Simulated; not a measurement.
# CaH2O2 (model structure): what the settings do to the optical spectrum

How far do the settings move the optical read-outs of CaH2O2 (model structure)? The cell was made here by substitution or stacking, whether or not such a phase is known.

Method: DFT, PBE, plane-wave PAW, default files, scalar-relativistic, independent-particle optical response without local fields.

### 1. The starting structure

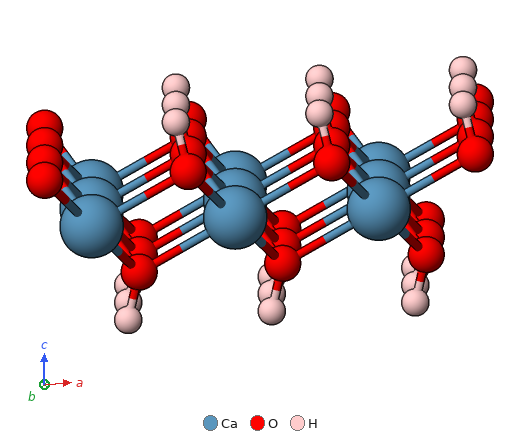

The cell as given, nearly edge on (calcium blue, oxygen red, hydrogen pink). 3×3×1 cells are drawn. Bonds to atoms that aren't drawn are left out. Some periodic images of atoms are drawn too.

The cell holds 5 atoms: 1 Ca, 2 O and 2 H. Its edges and angles: a = 3.480 Å, b = 3.480 Å, c = 32.489 Å, α = 90.0°, β = 90.0°, γ = 59.8°. All Mg replaced by Ca in a single layer of MgH2O2. Vacuum lies along c. The height across the vacuum is the one that the program set for its solve, not the one typed.

### 2. Relaxation

Spectra hang on bond lengths, so the cell is first brought to its minimum.

This step: DFT, PBE, plane-wave PAW, default files, scalar-relativistic, relaxation.

Input file input.yaml:

```yaml
crystal:
  lattice:
    - [3.47987877, 0.0, 0.0]
    - [1.75146836, 3.00697768, 0.0]
    - [0.0, 0.0, 19.97103023]
  atoms:
    - { symbol: Ca, position: [0.32734111, 0.33081311, 0.5] }
    - { symbol: O, position: [0.0, 0.0, 0.55747836] }
    - { symbol: O, position: [0.65815421, 0.65815421, 0.44252164] }
    - { symbol: H, position: [0.91421383, 0.07616783, 0.60876819] }
    - { symbol: H, position: [0.58198638, 0.74394038, 0.39123181] }
  periodic: [true, true, false]
kpoints:
  mp_grid: { grid: [9, 9, 1] }
scf:
  occupations: { method: fermi_dirac, width: 0.05 }
hamiltonian:
  xc: pbe
  pseudopotentials: { kind: paw }
output:
  forces: true
  stress: true
relax:
  f_tol: 0.02
  max_steps: 50
  cell: {}
```

Run with:

```console
dft run input.yaml --threads 4 --pin off --max-ram 8192MiB --backend cpu --events-out ev --progress --plain --runs-dir out
```

Numbers of over 12 decimals in the logs are rounded to 6 here.

Output:

```text
[...]
cell:  # Å, volume = 370.8390 Å³
    - [3.630619, -0.00664563, 0]
    - [1.821595, 3.140578, 0]
    - [0, 0, 32.488851]
  atoms:
    - { symbol: Ca, position: [0.296337, 0.361817, 0.307352] }
    - { symbol: O, position: [-0.036977, 0.028507, 0.342229] }
    - { symbol: O, position: [0.629648, 0.695131, 0.272475] }
    - { symbol: H, position: [0.963020, 0.028486, 0.371985] }
    - { symbol: H, position: [0.629668, 0.695134, 0.242719] }
[key lines of the parts left out:]
SCF converged after 6 iterations
Free energy (F): -2987.861198 eV
Fermi energy:    -3.025549 eV
P = ½ c Tr σ = 0.0058 N/m
```

Run time: 19 s. Hardware: 4 threads of Intel Xeon 6975P-C (Granite Rapids), shared host; peak memory 0.69 GiB; 71 s of CPU time.

With the open boundary the program solves in a cell lengthened to 32.5 Å along the normal; volumes below are of that cell.

Step by step:

| step | energy less that of the first step (eV) | largest force component (eV/Å) | volume (Å³) |
| --- | --- | --- | --- |
| 1 | 0.0000 | 3.6431 | 339.96 |
| 2 | -0.4081 | 1.4729 | 356.93 |
| 3 | -0.4415 | 0.7836 | 369.60 |
| 4 | -0.4601 | 0.4654 | 370.05 |
| 5 | -0.2436 | 2.6289 | 369.47 |
| 6 | -0.4721 | 0.0253 | 366.66 |
| 7 | -0.4725 | 0.0007 | 366.18 |
| 8* | -0.4971 | 0.0038 | 366.18 |
| 9 | -0.4965 | 0.0047 | 369.88 |
| 10 | -0.4960 | 0.0015 | 370.84 |
| 11* | -0.4988 | 0.0022 | 370.84 |

Relaxation steps marked * repeat the geometry before them on a plane-wave basis chosen anew for their cell, so energy and pressure can jump there. Relaxation step 5 was tried and not accepted.

The run keeps the 2 symmetry operations that it works with, so distortions that break them were not tested.

| cell as run | before | after | change |
| --- | --- | --- | --- |
| a (Å) | 3.480 | 3.631 | +4.3 % |
| b (Å) | 3.480 | 3.631 | +4.3 % |
| γ (°) | 59.78 | 59.99 | +0.4 % |

The atoms that moved most (Å, along periodic axes as changes of fractional coordinates times the final cell, across vacuum about the mean position):

| atom | dx | dy | dz | length |
| --- | --- | --- | --- | --- |
| H4 | 0.090 | -0.150 | -0.072 | 0.190 |
| H5 | 0.084 | -0.154 | 0.072 | 0.190 |
| O3 | -0.036 | 0.116 | 0.015 | 0.123 |
| O2 | -0.082 | 0.090 | -0.015 | 0.123 |
| Ca1 | -0.056 | 0.098 | 0.000 | 0.113 |

The relaxed structure:

```xyz
5
Lattice="3.6306 -0.0066 0.0000 1.8216 3.1406 0.0000 0.0000 0.0000 32.4889" Properties=species:S:1:pos:R:3
Ca    1.7350    1.1343    9.9855
O    -0.0823    0.0898   11.1186
O     3.5523    2.1789    8.8524
H     3.5482    0.0831   12.0854
H     3.5523    2.1789    7.8857
```

The relaxation ends with a largest force component of 0.0022 eV/Å.

### 3. Spectrum

The spectrum is a sum over vertical transitions between filled and empty bands at the fixed density, so many empty bands are needed.

This step: DFT, PBE, plane-wave PAW, default files, scalar-relativistic, independent-particle optical response without local fields.

Input file input.yaml:

```yaml
crystal:
  lattice:
    - [3.6306187688, -0.0066456297, 0.0]
    - [1.8215952507, 3.1405775824, 0.0]
    - [0.0, 0.0, 19.2]
  atoms:
    - { symbol: Ca, position: [0.2963369634, 0.3618172486, 0.5] }
    - { symbol: O, position: [-0.0369769352, 0.0285065926, 0.559017004] }
    - { symbol: O, position: [0.6296476194, 0.6951311472, 0.440982996] }
    - { symbol: H, position: [0.9630198058, 0.0284861354, 0.6093674806] }
    - { symbol: H, position: [0.6296680766, 0.6951344062, 0.3906325194] }
kpoints:
  mp_grid: { grid: [8, 8, 1] }
scf:
  occupations: { method: fixed }
hamiltonian:
  xc: pbe
  pseudopotentials: { kind: paw }
output:
  optics:
    e_range: [0, 20]
    de: 0.05
    sigma: 0.15
    nscf_kmesh: { grid: [12, 12, 1] }
    bands: { spectra_wanted_up_to: 20 }
```

Output:

```text
[...]
Crystal: 5 atoms, lattice volume = 219.155 Å³
Basis set: ecut = 420 eV, 4205 PW (Γ)
Bands: 17, of which v1, the nominal top of the filled ones, is band 12 counted from 1 (11 counted from 0)
[...]
k-points: 21 of 64
[...]
SCF 1 converged in 9 iterations: F = -2987.861481 eV  dr2 = 2.63e-12
[...]
SCF converged after 9 iterations
Free energy (F): -2987.861481 eV
[...]
Fermi energy:    -3.022806 eV
[...]
(head of the table of spectra)
# eps_inf(xx yy zz) = 1.447799 1.447780 1.430246
# eps_inf_bands = all
# eps_inf_summed_bands(xx yy zz) = 1.430310 1.430291 1.416113
# eps_inf_completed(xx yy zz) = 1.447799 1.447780 1.430246
# k_sum = mesh_cells
# eps2_relative_error = 0.0007
# eps_inf_relative_error = 0.0052
# f_sum_n_eff(xx yy zz) = 14.107320 14.106970 15.465559 of n_electrons = 24.000000
# f_sum_n_eff_momentum_only(xx yy zz) = 13.436361 13.436967 14.808395
# n_bands = 79
# n_bands_set_by = photon_energy
# valid_up_to_ev = 24.875659
# evaluated_top_ev = 68.250000
# all_electron_strengths = true
# band_completion = completed
# lanczos_steps = 6
# wanted_up_to_ev = 20.000000
# change_inside_cells = 0.0004 (estimated)
```

Elapsed: 15 s, on 4 threads; peak memory 1.3 GiB.

Read-outs, printed or worked out from the files:

```
static polarisability along x                         : 0.6842 Å
onset (0.5 % absorbance, or the direct gap if higher) : 3.728 eV
strongest absorbance peak                             : 10.30 eV
peak absorbance                                       : 9.710 %
least direct gap on the mesh                          : 3.715 eV
bands summed                                          : 79
spectra valid up to                                   : 24.88 eV
program's estimate of the k-sum error in Im epsilon   : 0.07 %
electrons in the f-sum                                : 14.11
```

The absorbance of the free sheet, E ∥ x or y has structure finer than the step of the table below, so its rows give means over 1 eV, whole bins alone (the curve runs from 0 to 20 eV). Peaks (eV: height): 8.0: 5.23, 10.3: 9.71, 11.8: 4.82, 14.3: 5.12.

The absorbance of the free sheet, E ∥ x or y by photon energy; means over each step:

| photon energy (eV) | absorbance of the free sheet, E ∥ x or y (%) |
| --- | --- |
| 3 | 8.3e-4 |
| 4 | 0.602 |
| 5 | 0.769 |
| 6 | 0.904 |
| 7 | 3.17 |
| 8 | 4.66 |
| 9 | 3.83 |
| 10 | 7.21 |
| 11 | 5.91 |
| 12 | 3.76 |
| 13 | 3.31 |
| 14 | 4.18 |
| 15 | 3.20 |
| 16 | 2.89 |
| 17 | 2.74 |
| 18 | 3.11 |
| 19 | 3.53 |

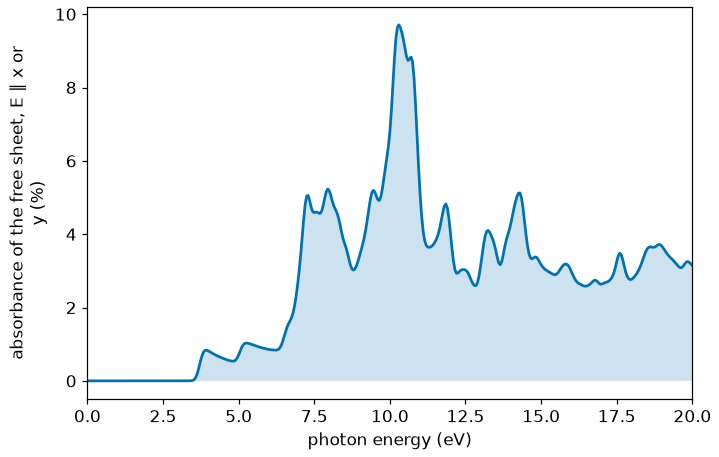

Absorbance of the free sheet, E ∥ x or y, plotted against photon energy.

### 4. Coarser mesh, 6×6×1

A change of the response mesh tests the sum over the zone.

input.yaml: that of step 3 with these lines changed.

```diff
@@ -23,3 +23,3 @@
     sigma: 0.15
-    nscf_kmesh: { grid: [12, 12, 1] }
+    nscf_kmesh: { grid: [6, 6, 1] }
     bands: { spectra_wanted_up_to: 20 }
```

Output:

```text
[...]
Crystal: 5 atoms, lattice volume = 219.155 Å³
Basis set: ecut = 420 eV, 4205 PW (Γ)
Bands: 17, of which v1, the nominal top of the filled ones, is band 12 counted from 1 (11 counted from 0)
[...]
k-points: 21 of 64
[...]
SCF 1 converged in 9 iterations: F = -2987.861481 eV  dr2 = 2.63e-12
[...]
SCF converged after 9 iterations
Free energy (F): -2987.861481 eV
[...]
Fermi energy:    -3.022806 eV
[...]
(head of the table of spectra)
# eps_inf(xx yy zz) = 1.447818 1.447791 1.430157
# eps_inf_bands = all
# eps_inf_summed_bands(xx yy zz) = 1.430350 1.430322 1.416127
# eps_inf_completed(xx yy zz) = 1.447818 1.447791 1.430157
# k_sum = mesh_cells
# eps2_relative_error = 0.0008
# eps_inf_relative_error = 0.0058
# f_sum_n_eff(xx yy zz) = 14.117924 14.117290 15.471383 of n_electrons = 24.000000
# f_sum_n_eff_momentum_only(xx yy zz) = 13.446160 13.445608 14.817203
# n_bands = 79
# n_bands_set_by = photon_energy
# valid_up_to_ev = 24.875659
# evaluated_top_ev = 68.350000
# all_electron_strengths = true
# band_completion = completed
# lanczos_steps = 6
# wanted_up_to_ev = 20.000000
# change_inside_cells = 0.0007 (estimated)
```

Wall time 6.1 s (4 threads); peak memory 0.93 GiB.

This step gave:

```
program's estimate of the k-sum error in Im epsilon : 0.08 %
electrons in the f-sum                              : 14.12
```

The absorbance of the free sheet has structure finer than the step of the table below, so its rows give means over 1 eV, whole bins alone (the curve runs from 0 to 20 eV). Peaks (eV: height): base run 8.0: 5.23, 10.3: 9.71, 11.8: 4.82, 14.3: 5.12; coarser mesh, 6×6×1 8.0: 5.23, 10.3: 9.71, 11.8: 4.82, 14.3: 5.13.

The runs together. Absorbance of the free sheet against photon energy; means over each step:

| photon energy (eV) | base run (%) | coarser mesh, 6×6×1 (%) |
| --- | --- | --- |
| 3 | 8.3e-4 | 8.3e-4 |
| 4 | 0.602 | 0.602 |
| 5 | 0.769 | 0.769 |
| 6 | 0.904 | 0.904 |
| 7 | 3.17 | 3.17 |
| 8 | 4.66 | 4.66 |
| 9 | 3.83 | 3.83 |
| 10 | 7.21 | 7.21 |
| 11 | 5.91 | 5.91 |
| 12 | 3.76 | 3.76 |
| 13 | 3.31 | 3.31 |
| 14 | 4.18 | 4.18 |
| 15 | 3.20 | 3.20 |
| 16 | 2.89 | 2.89 |
| 17 | 2.74 | 2.74 |
| 18 | 3.11 | 3.11 |
| 19 | 3.53 | 3.53 |

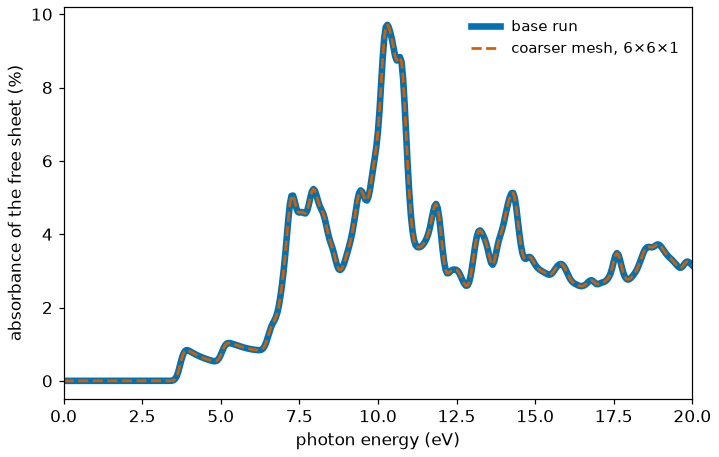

Absorbance of the free sheet against photon energy.

The static polarisability stays at 0.684 Å, the least direct gap stays at 3.72 eV, the onset stays at 3.73 eV and the strongest peak stays at 10.3 eV, in 42 % of the base run's time.

### 5. Scissors of 0.8 eV

A scissors shift moves all empty bands up rigidly, as a cheap stand-in for the quasiparticle correction.

input.yaml: that of step 4 with these lines changed.

```diff
@@ -23,3 +23,4 @@
     sigma: 0.15
-    nscf_kmesh: { grid: [6, 6, 1] }
+    scissors: 0.8
+    nscf_kmesh: { grid: [12, 12, 1] }
     bands: { spectra_wanted_up_to: 20 }
```

Output:

```text
[...]
Crystal: 5 atoms, lattice volume = 219.155 Å³
Basis set: ecut = 420 eV, 4205 PW (Γ)
Bands: 17, of which v1, the nominal top of the filled ones, is band 12 counted from 1 (11 counted from 0)
[...]
k-points: 21 of 64
[...]
SCF 1 converged in 9 iterations: F = -2987.861481 eV  dr2 = 2.63e-12
[...]
SCF converged after 9 iterations
Free energy (F): -2987.861481 eV
[...]
Fermi energy:    -3.022806 eV
[...]
(head of the table of spectra)
# eps_inf(xx yy zz) = 1.414331 1.414309 1.403287
# eps_inf_bands = all
# eps_inf_summed_bands(xx yy zz) = 1.395505 1.395483 1.388255
# eps_inf_completed(xx yy zz) = 1.414331 1.414309 1.403287
# k_sum = mesh_cells
# eps2_relative_error = 0.0007
# eps_inf_relative_error = 0.0054
# f_sum_n_eff(xx yy zz) = 13.835473 13.834369 15.285139 of n_electrons = 24.000000
# f_sum_n_eff_momentum_only(xx yy zz) = 13.223337 13.222947 14.673229
# n_bands = 75
# n_bands_set_by = photon_energy
# valid_up_to_ev = 25.063197
# evaluated_top_ev = 67.800000
# all_electron_strengths = true
# band_completion = completed
# lanczos_steps = 6
# wanted_up_to_ev = 20.000000
# change_inside_cells = 0.0003 (estimated)
```

Elapsed: 13 s, on 4 threads; peak memory 1.2 GiB; 48 s of CPU time.

This step gave:

```
static polarisability along x                         : 0.6331 Å
onset (0.5 % absorbance, or the direct gap if higher) : 4.515 eV
strongest absorbance peak                             : 11.10 eV
peak absorbance                                       : 10.38 %
least direct gap on the mesh                          : 4.515 eV
bands summed                                          : 75
spectra valid up to                                   : 25.06 eV
program's estimate of the k-sum error in Im epsilon   : 0.07 %
electrons in the f-sum                                : 13.84
```

The absorbance of the free sheet has structure finer than the step of the table below, so its rows give means over 1 eV, whole bins alone (the curve runs from 0 to 20 eV). Peaks (eV: height): base run 8.0: 5.23, 10.3: 9.71, 11.8: 4.82, 14.3: 5.12; scissors of 0.8 eV 8.8: 5.73, 11.1: 10.4, 15.1: 5.40.

The runs together. The absorbance of the free sheet by photon energy; means over each step:

| photon energy (eV) | base run (%) | scissors of 0.8 eV (%) |
| --- | --- | --- |
| 3 | 8.3e-4 | 0 |
| 4 | 0.602 | 0.0401 |
| 5 | 0.769 | 0.817 |
| 6 | 0.904 | 0.970 |
| 7 | 3.17 | 1.13 |
| 8 | 4.66 | 4.20 |
| 9 | 3.83 | 4.85 |
| 10 | 7.21 | 4.48 |
| 11 | 5.91 | 8.54 |
| 12 | 3.76 | 5.28 |
| 13 | 3.31 | 3.75 |
| 14 | 4.18 | 3.58 |
| 15 | 3.20 | 4.46 |
| 16 | 2.89 | 3.25 |
| 17 | 2.74 | 2.95 |
| 18 | 3.11 | 3.02 |
| 19 | 3.53 | 3.29 |

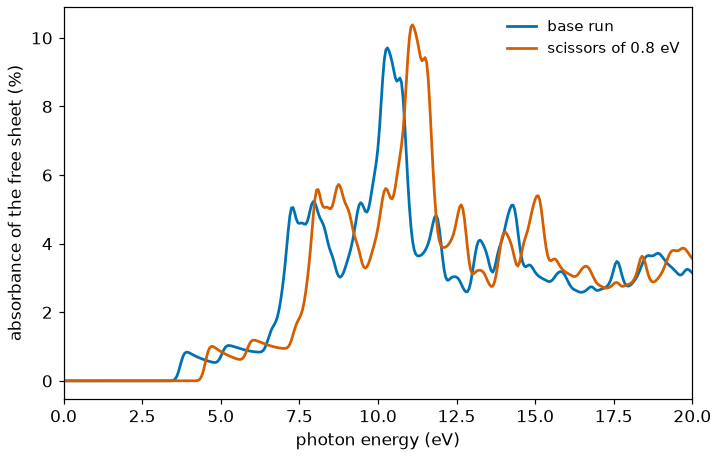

Absorbance of the free sheet, plotted against photon energy.

The static polarisability goes from 0.684 to 0.633 Å, the least direct gap goes from 3.72 to 4.52 eV, the onset goes from 3.73 to 4.52 eV and the strongest peak goes from 10.3 to 11.1 eV, at about the same cost.

### 6. Cost and result

Times are for 4 threads of Intel Xeon 6975P-C (Granite Rapids), shared host. The runs compared:

| no. | run | static polarisability along x (Å) | least direct gap on the mesh (eV) | onset (0.5 % absorbance, or the direct gap if higher) (eV) | strongest absorbance peak (eV) | time | memory (GiB) |
| --- | --- | --- | --- | --- | --- | --- | --- |
| 1 | spectrum | 0.6842 | 3.715 | 3.728 | 10.30 | 15 s | 1.3 |
| 2 | coarser mesh, 6×6×1 | 0.6842 | 3.715 | 3.728 | 10.30 | 6.1 s | 0.93 |
| 3 | scissors of 0.8 eV | 0.6331 | 4.515 | 4.515 | 11.10 | 13 s | 1.2 |

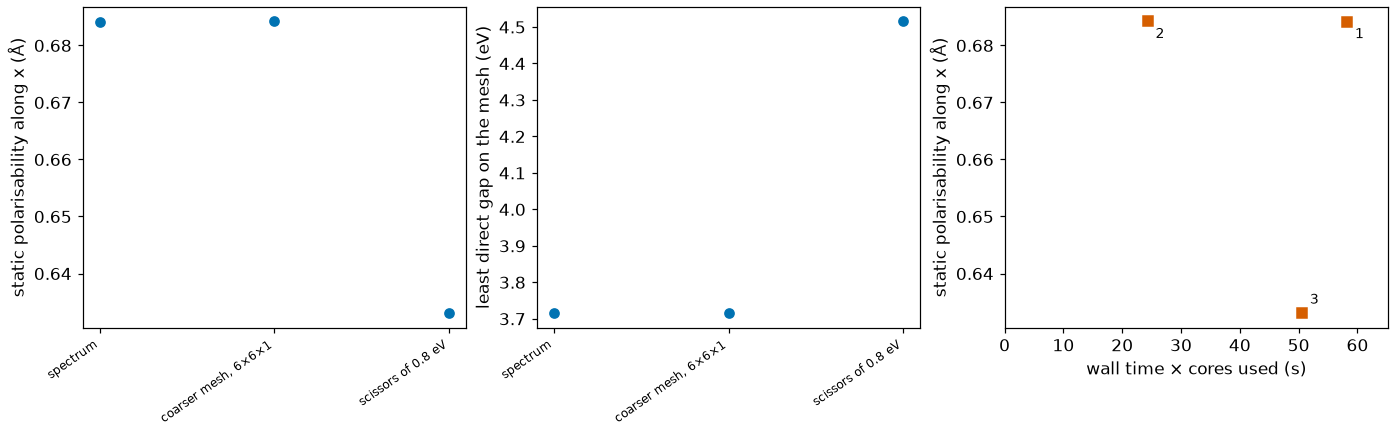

The series as plots; the last panel sets the first result against cost, with the runs numbered as in the table.

### 7. Results

- static polarisability along x: 0.684 Å
- onset (0.5 % absorbance, or the direct gap if higher): 3.73 eV
- strongest absorbance peak: 10.3 eV
- peak absorbance: 9.71 %

In words: The static polarisability moves most in “scissors of 0.8 eV” (-7 %). It changes by under 1 % in “coarser mesh, 6×6×1”. In the base run the highest peak of the absorbance is 9.7 % of normally incident light, at 10.30 eV (E ∥ x, up to 20 eV). Across the runs of step 6 the static polarisability along x runs from 0.633 Å (scissors of 0.8 eV) to 0.684 Å (coarser mesh, 6×6×1), while the wall time spans a factor of 2.4. Excitons and phonon-assisted transitions are missing, and so are local fields; PBE gaps are as a rule too small, which pulls the onset down and the polarisability up. In the base run ε includes the program's bounded estimate of what the bands above those summed add. In the base run the cell is 19.2 Å high, and the in-plane polarisability is (ε − 1) times that height over 4π; a run in another cell uses its own height.

[Logs are printed without paths, hosts, clocks, repeated set-up lines and the standing remarks that a program may print on its own settings, such as how far it seeks lower states.]

[Hosts, paths, dates, database ids (printed as entryN), source tags and the programs' standing remarks are cut or masked in the printed files.]
